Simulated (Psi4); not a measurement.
# CH2F2 (difluoromethane): wB97X/aug-cc-pVDZ

Aim: the vertical electron affinity of CH2F2 (difluoromethane) at wB97X/aug-cc-pVDZ, from 2 runs. 

The results are computed with Psi4 1.11.

1 further run of the same task is left out (set aside as unsound or not needed).

**Measured values to compare with.**

From NIST CCCBDB, for the gas: dipole moment 1.97 D.

The results are compared with them further down.

## Step 1: Starting point

CH2F2: 5 atoms, total charge 0, spin state singlet. As SMILES, `FCF`. Geometry: relaxed at PBE0-D4/def2-TZVP.

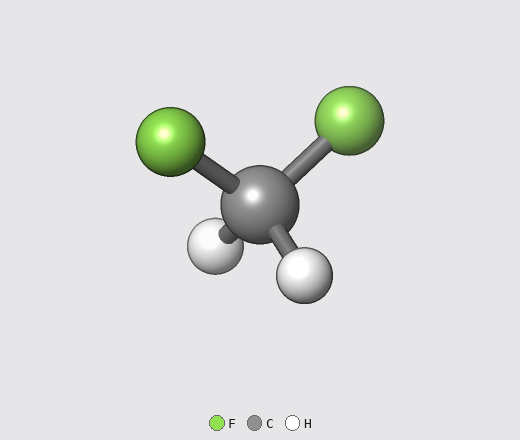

The structure, seen from a chosen angle (fluorine green, carbon grey, hydrogen white).

## Step 2: Energy and gradient at wB97X/aug-cc-pVDZ

Contents of input.dat:

```
memory 1600 mb

molecule mol {
  0 1
  F
  C 1 R2
  F 2 R3 1 A3
  H 2 R4 1 A4 3 D4
  H 2 R5 4 A5 3 D5

  R2 = 1.351443
  R3 = 1.351453
  A3 = 108.62521
  R4 = 1.093418
  A4 = 108.77661
  D4 = 118.2484
  R5 = 1.093533
  A5 = 113.03468
  D5 = 120.9194
  symmetry c1
}

set basis aug-cc-pVDZ
set puream true
set e_convergence 1e-09
set d_convergence 1e-08
set scf_type pk
set dft_radial_points 99
set dft_spherical_points 590

result, w = gradient('wb97x', return_wfn=True)
oeprop(w, 'DIPOLE', 'LOWDIN_CHARGES', 'QUADRUPOLE')
```

Launch:

```console
$ psi4 -i input.dat -o output.dat -n 1
```

output.dat:

```text
[...]
  Running in c1 symmetry.
[...]
  Nuclear repulsion =   77.468209563384647
[...]
  Multiplicity = 1
[...]
  Nalpha       = 13
  Nbeta        = 13
[...]
    Number of basis functions: 87
[...]
   @RKS iter   1:  -238.91867653283924   -4.48035e-01   3.97408e-03 ADIIS/DIIS
[...]
   @RKS iter  11:  -238.96267971085507   -1.42109e-13   2.27475e-09 DIIS
[...]
    Orbital Energies [Eh]
    ---------------------
    Doubly Occupied:
       1A    -24.785114     2A    -24.785106     3A    -10.437666
       4A     -1.395785     5A     -1.336308     6A     -0.842211
       7A     -0.675376     8A     -0.672042     9A     -0.667530
      10A     -0.546756    11A     -0.532410    12A     -0.523502
      13A     -0.458619
[...]
  @RKS Final Energy:  -238.96267971085507
   => Energetics <=
    Nuclear Repulsion Energy =             77.4682095633846473
    One-Electron Energy =                -484.5355662161020973
    Two-Electron Energy =                 187.5198433321758102
    DFT Exchange-Correlation Energy =     -19.4151663903134732
    Empirical Dispersion Energy =           0.0000000000000000
    VV10 Nonlocal Energy =                  0.0000000000000000
    Total Energy =                       -238.9626797108550704
[...]
  -Total Gradient:
     Atom            X                  Y                   Z
    ------   -----------------  -----------------  -----------------
       1       -0.000003360593     0.000536606270     0.012368833736
       2        0.000074718186    -0.009773707673    -0.007032184838
       3       -0.000004905352     0.011894477208    -0.003438429625
       4       -0.003551089590    -0.001347323314    -0.000963607547
       5        0.003484623672    -0.001318107241    -0.000940410653
[...]
 Multipole Moments:
 ------------------------------------------------------------------------------------
     Multipole            Electronic (a.u.)      Nuclear  (a.u.)        Total (a.u.)
 ------------------------------------------------------------------------------------
 L = 1.  Multiply by 2.5417464519 to convert [e a0] to [Debye]
 Dipole X            :          0.0001724           -0.0001513            0.0000211
 Dipole Y            :         -1.4965418            2.1214717            0.6249299
 Dipole Z            :         -1.0749659            1.5237982            0.4488323
 Magnitude           :                                                    0.7694074
 L = 2.  Multiply by 1.3450342976 to convert [e a0^2] to [Debye ang]
 Quadrupole XX       :        -17.3717217            5.9406362          -11.4310855
 Quadrupole XY       :          0.0004789           -0.0004035            0.0000754
[...]
```

It took 31 s on 1 thread of Intel Xeon Platinum 8259CL at 2.50GHz (Skylake/Cascade Lake), shared host; peak memory 1.1 GiB.

## Step 3: The doublet anion: a single-point energy at U-wB97X/aug-cc-pVDZ

Contents of calc.in:

```
memory 1600 mb

molecule molecule1 {
  -1 2
  F     -1.073300     0.191200     0.698300
  C      0.010100    -0.016900    -0.082300
  F      1.090500    -0.179200     0.713200
  H     -0.142700    -0.932900    -0.659500
  H      0.165300     0.864200    -0.711100
  symmetry c1
}

set globals {
  reference uks
  puream true
  e_convergence 1e-09
  d_convergence 1e-08
  scf_type pk
  dft_radial_points 99
  dft_spherical_points 590
  maxiter 100
}

e_tot, wfn = energy('wb97x/aug-cc-pVDZ', return_wfn=True)
oeprop(wfn, 'WIBERG_LOWDIN_INDICES', 'QUADRUPOLE', 'LOWDIN_CHARGES', title='WB97X')
print_variables()
```

Launch:

```console
$ psi4 calc.in calc.out -n 1
```

calc.out:

```text
[...]
  Running in c1 symmetry.
[...]
  Nuclear repulsion =   77.468210530799951
[...]
  Multiplicity = 2
[...]
  Nalpha       = 14
  Nbeta        = 13
[...]
    Number of basis functions: 87
[...]
   @UKS iter   1:  -238.65462455705449   -1.83983e-01   6.29658e-03 DIIS/ADIIS
[...]
   @UKS iter  15:  -238.93068424699413   -2.21689e-12   3.29331e-09 DIIS
[...]
   @S^2 Observed:                7.503459630E-01
[...]
    Orbital Energies [Eh]
    ---------------------
    Alpha Occupied:
       1A    -24.649081     2A    -24.649073     3A    -10.288717
       4A     -1.259424     5A     -1.200485     6A     -0.700401
       7A     -0.533686     8A     -0.532259     9A     -0.532191
      10A     -0.412073    11A     -0.394968    12A     -0.388913
      13A     -0.316072    14A      0.029467
    Alpha Virtual:
      15A      0.139706    16A      0.189748    17A      0.193433
      18A      0.260091    19A      0.277945    20A      0.356330
      21A      0.357281    22A      0.364294    23A      0.373392
      24A      0.385956    25A      0.394776    26A      0.406992
[...]
  @UKS Final Energy:  -238.93068424699413
   => Energetics <=
    Nuclear Repulsion Energy =             77.4682105307999507
    One-Electron Energy =                -488.1038126011497980
    Two-Electron Energy =                 191.1337320903720922
    DFT Exchange-Correlation Energy =     -19.4288142670164099
    Empirical Dispersion Energy =           0.0000000000000000
    VV10 Nonlocal Energy =                  0.0000000000000000
    Total Energy =                       -238.9306842469941330
[...]
 Multipole Moments:
 ------------------------------------------------------------------------------------
     Multipole            Electronic (a.u.)      Nuclear  (a.u.)        Total (a.u.)
 ------------------------------------------------------------------------------------
 L = 1.  Multiply by 2.5417464519 to convert [e a0] to [Debye]
 Dipole X            :         -0.0112379            0.0050676           -0.0061702
 Dipole Y            :          0.1692359           -0.0757344            0.0935015
 Dipole Z            :          5.8207303           -2.6109082            3.2098222
 Magnitude           :                                                    3.2111896
 L = 2.  Multiply by 1.3450342976 to convert [e a0^2] to [Debye ang]
 Quadrupole XX       :       -104.4486179           75.4087096          -29.0399083
 Quadrupole XY       :         10.8589327          -11.8922736           -1.0333409
[...]
```

It took 33 s on 1 thread of Intel Xeon Platinum 8259CL at 2.50GHz (Skylake/Cascade Lake), shared host; peak memory 1.1 GiB.

## Step 4: Outcome

Level: wB97X/aug-cc-pVDZ.

| quantity | value |
| --- | --- |
| singlet CH2F2: total energy | -238.96268 Eh |
| singlet CH2F2: dipole moment | 1.96 D |
| singlet CH2F2: HOMO energy | -12.48 eV |
| singlet CH2F2: LUMO energy | 1.18 eV |
| singlet CH2F2: HOMO–LUMO gap | 13.66 eV |
| singlet CH2F2: largest force on an atom | 0.637 eV/Å |
| doublet anion: total energy | -238.93068 Eh |
| doublet anion: HOMO energy (highest over α and β) | 0.80 eV |
| doublet anion: LUMO energy (lowest over α and β) | 3.80 eV |
| doublet anion: ⟨S²⟩ | 0.750 |
| vertical electron affinity (to the doublet anion) | -0.871 eV |

What this shows: The anion lies 0.87 eV (84.0 kJ/mol) above the neutral: the electron isn't bound at this level, and such a value depends on the basis. The largest force (singlet CH2F2) is 0.64 eV/Å: the shape isn't a stationary point for this species at this level. At wB97X/aug-cc-pVDZ: The measured dipole moment is 1.97 D (NIST CCCBDB); the computed value is 0.01 D (0.7 %) too low. The HOMO (doublet anion) lies at positive energy, 0.80 eV; only total energies tell whether the electron is bound.
